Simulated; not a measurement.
# Run report: SnTe, phonon calculation

SnTe (Fm-3m, 2 atoms in the cell), computed with DFT, LDA, PAW with the program's default frozen-core files, scalar-relativistic; harmonic phonons by finite displacements, no spin polarisation.

The structure derives from an entry of the Crystallography Open Database. It belongs to a series of runs on one base structure; here: zone-centre phonons by PAW under 15 GPa.

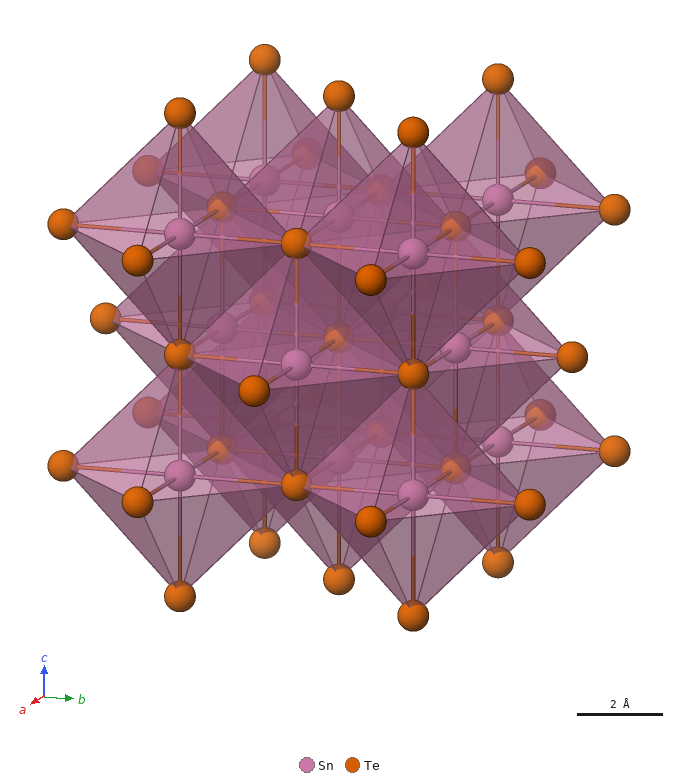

The input geometry (polyhedral view of the cell 4 times as large as that of the calculation, set on its symmetry axes, seen slightly off an axis; polyhedra are completed across the faces of the cell).

## Input
```yaml
crystal:
  lattice:
    - [2.92384117037, 2.92384117037, 0.0]
    - [-2.92384117037, 2.92384117037, 0.0]
    - [0.0, 2.92384117037, 2.92384117037]
  atoms:
    - { symbol: Sn, position: [0.0, 0.0, 0.0] }
    - { symbol: Te, position: [0.5, 0.5, 0.0] }
kpoints:
  mp_grid: { grid: [10, 10, 10] }
scf:
  occupations: { method: fixed }
hamiltonian:
  xc: lda
  pseudopotentials: { kind: paw }
phonons:
  supercell: [1, 1, 1]
```

Launch command:
```bash
dft run input.yaml --threads 1 --pin off --max-ram 3072MiB --backend cpu --events-out ev --progress --plain --runs-dir out
```

## Log
```
Engine: dft, x86_64-unknown-linux-gnu
Pseudopotentials: kind: paw
Pseudopotential: Sn, paw, valence charge 14, recommended cutoff 420 eV (normal), Sn.paw
Pseudopotential: Te, paw, valence charge 16, recommended cutoff 420 eV (normal), Te.paw
Functional definition: SPW92
  exchange = slater_x
  correlation = pw_c
Crystal: 2 atoms, lattice volume = 49.991 Å³
Basis set: ecut = 420 eV, 941 PW (Γ)
Bands: 19, of which v1, the nominal top of the filled ones, is band 15 counted from 1 (14 counted from 0)
Symmetry: 48 space group operations
k-points: 47 of 1000
Non-local potential: Sn, projectors of the file, l = 0: 2, l = 1: 2, l = 2: 2, l = 3: 2
Non-local potential: Te, projectors of the file, l = 0: 2, l = 1: 2, l = 2: 2, l = 3: 2
PAW form: soft (Blöchl's): semilocal exchange-correlation on the pseudo side does not see the compensation charge
PAW frozen core: Sn, regenerated for the run's functional, and the local potential with it (the file was generated under x = pbe(κ = 0.804, μ = 0.2195149727645171), c = pbe(β = 0.06672455060314922))
PAW frozen core: Te, regenerated for the run's functional, and the local potential with it (the file was generated under x = pbe(κ = 0.804, μ = 0.2195149727645171), c = pbe(β = 0.06672455060314922))
PAW one-centre angular grid: Sn, 590 points (default); XC on 64 Gauss nodes
PAW one-centre angular grid: Te, 590 points (default); XC on 64 Gauss nodes
Initial density: superposition of atomic densities (neutral atoms: chi_scale 0, normalization atom), corrected by the library's trained network
Initial wavefunctions: pseudopotential atomic-orbital guess
Functional: x = slater, c = lda
SCF iter   1: F=—  HF=-12706.866031 eV  |F-HF|=—  |Δ(HF+E_count)|=         —  Δρ=6.79e-3  dr2=1.01e-2  ethr=1.77e-3  ⟨swp⟩=4.6  Hψ=3953  notcnv=0  defer=85
preconditioner: auto → none  [insulator: Δε(μ)=0.026 eV  Ē_g=17.632 eV  n_scr=14 (ndim 8)  ℏωp=23.5 eV  f_vac=0.000  ε∞_Penn≈2.8]
SCF iter   2: F=—  HF=-12706.861433 eV  |F-HF|=—  |Δ(HF+E_count)|=   4.60e-3  Δρ=2.64e-3  dr2=1.52e-3  ethr=3.37e-5  ⟨swp⟩=2.0  Hψ=1821  notcnv=0  defer=91
SCF iter   3: F=—  HF=-12706.860990 eV  |F-HF|=—  |Δ(HF+E_count)|=   4.44e-4  Δρ=5.57e-4  dr2=2.18e-4  ethr=5.06e-6  ⟨swp⟩=2.0  Hψ=1699  notcnv=0  defer=92
SCF iter   4: F=—  HF=-12706.860907 eV  |F-HF|=—  |Δ(HF+E_count)|=   8.28e-5  Δρ=1.00e-4  dr2=3.21e-6  ethr=7.26e-7  ⟨swp⟩=3.0  Hψ=1692  notcnv=0  defer=90
SCF iter   5: F=—  HF=-12706.860908 eV  |F-HF|=—  |Δ(HF+E_count)|=   1.55e-6  Δρ=2.31e-5  dr2=1.74e-7  ethr=1.07e-8  ⟨swp⟩=2.0  Hψ=1580  notcnv=0  defer=2
SCF iter   6: F=—  HF=-12706.860908 eV  |F-HF|=—  |Δ(HF+E_count)|=   3.11e-8  Δρ=5.73e-6  dr2=1.25e-8  ethr=5.82e-10  ⟨swp⟩=2.0  Hψ=1598  notcnv=0  defer=2
SCF iter   7: F=—  HF=-12706.860908 eV  |F-HF|=—  |Δ(HF+E_count)|=   9.34e-9  Δρ=6.44e-7  dr2=1.40e-10  ethr=4.15e-11  ⟨swp⟩=2.0  Hψ=1598  notcnv=0  defer=2
SCF iter   8: F=-12706.860908 eV  HF=-12706.860908 eV  |F-HF|=0.00e0  |Δ(HF+E_count)|=  8.73e-11  Δρ=5.91e-8  dr2=1.51e-12  ethr=1.00e-12  ⟨swp⟩=7.6  Hψ=4907  notcnv=0
SCF 1 converged in 8 iterations: F = -12706.860908 eV  dr2 = 1.51e-12
  greatest PAW one-centre occupation: 0.999 electrons in one spin orbital (limit 2), on the Te atom at site 1 (counted from 0), in its partial waves of l = 2
Symmetry: 8 space group operations
k-points: 102 of 1000 (time reversal used)
Initial density: handed on by an earlier stage of this run
Initial wavefunctions: those handed on with the density
iter 1 solved again at ethr=5.92e-9 eV; its pass at ethr=3.10e-3 eV (dr2=1.77e-6 eV) is discarded
SCF iter   1: F=—  HF=-12706.860901 eV  |F-HF|=—  |Δ(HF+E_count)|=         —  Δρ=8.88e-5  dr2=2.67e-6  ethr=5.92e-9  ⟨swp⟩=3.3  Hψ=10224  notcnv=0  defer=192
preconditioner: auto → none  [insulator: Δε(μ)=0.025 eV  Ē_g=17.665 eV  n_scr=14 (ndim 8)  ℏωp=23.5 eV  f_vac=0.000  ε∞_Penn≈2.8]
SCF iter   2: F=—  HF=-12706.860900 eV  |F-HF|=—  |Δ(HF+E_count)|=   5.74e-7  Δρ=3.90e-5  dr2=4.01e-7  ethr=5.92e-9  ⟨swp⟩=2.4  Hψ=3121  notcnv=0  defer=192
SCF iter   3: F=—  HF=-12706.860900 eV  |F-HF|=—  |Δ(HF+E_count)|=   4.87e-8  Δρ=8.28e-6  dr2=2.46e-8  ethr=1.34e-9  ⟨swp⟩=1.9  Hψ=2678  notcnv=0  defer=192
SCF iter   4: F=—  HF=-12706.860900 eV  |F-HF|=—  |Δ(HF+E_count)|=   4.95e-9  Δρ=1.45e-6  dr2=4.82e-10  ethr=8.20e-11  ⟨swp⟩=2.0  Hψ=2874  notcnv=0  defer=192
SCF iter   5: F=—  HF=-12706.860900 eV  |F-HF|=—  |Δ(HF+E_count)|=  1.09e-11  Δρ=3.99e-7  dr2=9.37e-11  ethr=1.61e-12  ⟨swp⟩=2.0  Hψ=3467  notcnv=0  defer=192
SCF iter   6: F=-12706.860900 eV  HF=-12706.860900 eV  |F-HF|=0.00e0  |Δ(HF+E_count)|=  2.73e-11  Δρ=2.62e-8  dr2=5.01e-13  ethr=1.00e-12  ⟨swp⟩=4.9  Hψ=9163  notcnv=0
SCF 2 converged in 6 iterations: F = -12706.860900 eV  dr2 = 5.01e-13
iter 1 solved again at ethr=7.36e-9 eV; its pass at ethr=3.10e-3 eV (dr2=2.21e-6 eV) is discarded
SCF iter   1: F=—  HF=-12706.860901 eV  |F-HF|=—  |Δ(HF+E_count)|=         —  Δρ=9.85e-5  dr2=3.46e-6  ethr=7.36e-9  ⟨swp⟩=3.8  Hψ=11292  notcnv=0  defer=195
SCF iter   2: F=—  HF=-12706.860900 eV  |F-HF|=—  |Δ(HF+E_count)|=   8.23e-7  Δρ=4.12e-5  dr2=5.24e-7  ethr=7.36e-9  ⟨swp⟩=2.1  Hψ=3472  notcnv=0  defer=195
SCF iter   3: F=—  HF=-12706.860900 eV  |F-HF|=—  |Δ(HF+E_count)|=   8.09e-8  Δρ=1.03e-5  dr2=6.06e-8  ethr=1.75e-9  ⟨swp⟩=2.1  Hψ=2905  notcnv=0  defer=195
SCF iter   4: F=—  HF=-12706.860900 eV  |F-HF|=—  |Δ(HF+E_count)|=   1.82e-8  Δρ=2.59e-6  dr2=1.02e-9  ethr=2.02e-10  ⟨swp⟩=2.0  Hψ=3395  notcnv=0  defer=195
SCF iter   5: F=—  HF=-12706.860900 eV  |F-HF|=—  |Δ(HF+E_count)|=  1.76e-10  Δρ=3.61e-7  dr2=6.94e-11  ethr=3.42e-12  ⟨swp⟩=2.1  Hψ=3014  notcnv=0  defer=195
SCF iter   6: F=-12706.860900 eV  HF=-12706.860900 eV  |F-HF|=3.64e-12  |Δ(HF+E_count)|=  2.55e-11  Δρ=5.83e-8  dr2=1.03e-12  ethr=1.00e-12  ⟨swp⟩=6.9  Hψ=8634  notcnv=0
SCF 3 converged in 6 iterations: F = -12706.860900 eV  dr2 = 1.03e-12
SCF converged after 8 iterations
Free energy (F): -12706.860908 eV
Harris-Foulkes:  -12706.860908 eV  (|F-HF|=0.00e0)
Internal energy: -12706.860908 eV  (E = F + TS)
E sigma→0 (E₀):  -12706.860908 eV
Fermi energy:    13.067214 eV
--- Per-component energies (eV) ---
  E_band       = -265.458615
  E_kinetic    = 375.922817
  E_local      = -1811.455442  (includes V_loc(G=0)·N_el)
  E_nonlocal   = -332.405176
  E_hartree    = 1222.702579
  E_xc         = -507.300713
  E_vxc        = -208.914791  (∫ρ·V_xc dr)
  E_paw        = -8502.800922  (= ΣΔE_a)
  E_vpaw       = -734.010901  (= ΣTr[D̂ρ^β])
  E_aug_tail   = -0.000199  (compensation charges beyond the density's cutoff)
  E_ewald      = -3152.627411
  E_core_change = 1.103559  (= ΣΔE_core)
  E_smearing   = -0.000000  (= −TS)
  E_closure    = -0.000000  (closes the sum)
  Σ components = -12706.860908   (vs F -12706.860908, Δ=0.00e0)
--- Forces (eV/Å), atoms counted from 1 ---
  atom   1  Sn    -0.00000000    -0.00000000     0.00000000
  atom   2  Te     0.00000000     0.00000000     0.00000000
  max |Σ_I F_I| component: 3.94e-30 eV/Å
--- Band table (eV; the first three rows and the last of 47) ---
  k-point 0: bands = ["-24.4894", "-24.4894", "-24.4763", "-24.4763", "-24.4763", "-8.8757", "-8.8757", "-8.8521", "-8.8521", "-8.8521", "-1.5978", "9.3715", "10.3800", "10.3800", "10.3800", "16.8968", "16.8968", "16.8968", "17.5783"]
  k-point 1: bands = ["-24.4893", "-24.4892", "-24.4764", "-24.4759", "-24.4759", "-8.8812", "-8.8745", "-8.8532", "-8.8497", "-8.8497", "-1.4447", "8.1619", "10.0978", "10.0978", "11.9193", "15.0629", "16.7765", "16.8918", "16.8918"]
  k-point 2: bands = ["-24.4892", "-24.4888", "-24.4767", "-24.4749", "-24.4749", "-8.8963", "-8.8715", "-8.8560", "-8.8431", "-8.8431", "-0.9930", "6.9611", "9.4689", "9.4689", "11.8200", "14.7640", "15.7695", "17.2712", "17.2712"]
  k-point 46: bands = ["-24.4897", "-24.4878", "-24.4749", "-24.4748", "-24.4726", "-8.9180", "-8.8824", "-8.8448", "-8.8438", "-8.8254", "0.9643", "4.5132", "7.0460", "7.2331", "12.3487", "13.8419", "17.7684", "17.8331", "19.7825"]
--- Phonons: 2 displaced members + reference (amplitude 0.0025 Å, Σ member SCF iterations 12) ---
  symmetry images taken by strict's conditions (phonons.symmetry_images: auto; settled by no image being taken that strict refuses); asymmetry of the core-correction force 5.8e-14 eV/Å at the most on a site, 7.6e-14 eV/Å summed over every site of the supercell
  ASR residual: 1.350e-4 → 0.000e0 eV/Å²; symmetrization residual: 1.009e-5 eV/Å²
  largest component of a force at the reference: 5.3e-30 eV/Å
  ASR residual per site (eV/Å²): 6.13e-6 1.35e-4
  Γ frequencies (cm⁻¹): 0.00 0.00 0.00 109.27 109.27 109.27
  density of states and harmonic sums: on the 18×18×21 q-mesh, interpolated from the force constants of a 1×1×1 supercell (no non-analytic term)
  largest difference from the sums on the solved wave vectors: F 6.88e-1 eV, S 9.47e-4 and C_V 2.58e-4 eV/K
  zero-point energy: 0.028009 eV/cell   skipped modes (ω ≤ 0): 3   left out of the sums: 7.35e-5 of the cell's modes: C_V's classical limit lies that fraction below 3 k_B per atom; for a crystal, a wire or a layer, F and S can be off by more, and a phonons.interpolated_qmesh denser along its periods is the remedy for the sampling
```

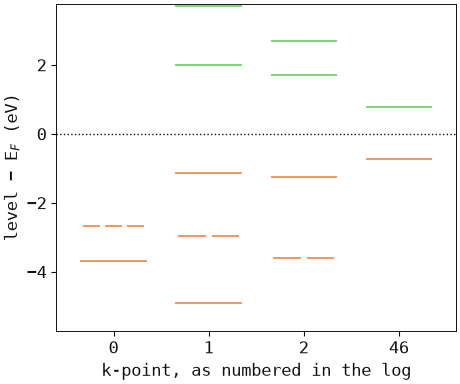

Kohn–Sham levels near the Fermi level (dotted) at the few k-points that the log prints; levels within 0.02 eV of each other stand side by side. Among these points the highest filled and lowest empty levels are 1.49 eV apart; the gap on the full mesh, 0.03 eV, has an edge at a point that isn't printed.

## Results in brief

| quantity | value |
| --- | --- |
| outcome | converged |
| space group (tolerance 0.01 Å) | Fm-3m (225) |
| electrons treated | 30 |
| free energy | −12706.8609 eV |
| Fermi energy | 13.067 eV |
| gap on the k-point mesh | 0.03 eV |
| largest force (length of the vector) | under 0.001 eV/Å |
| hardware | 1 thread of Intel Xeon (Sapphire Rapids), 64 GiB of memory available, shared host |
| wall time | 12 s |
| peak memory | 0.46 GiB |
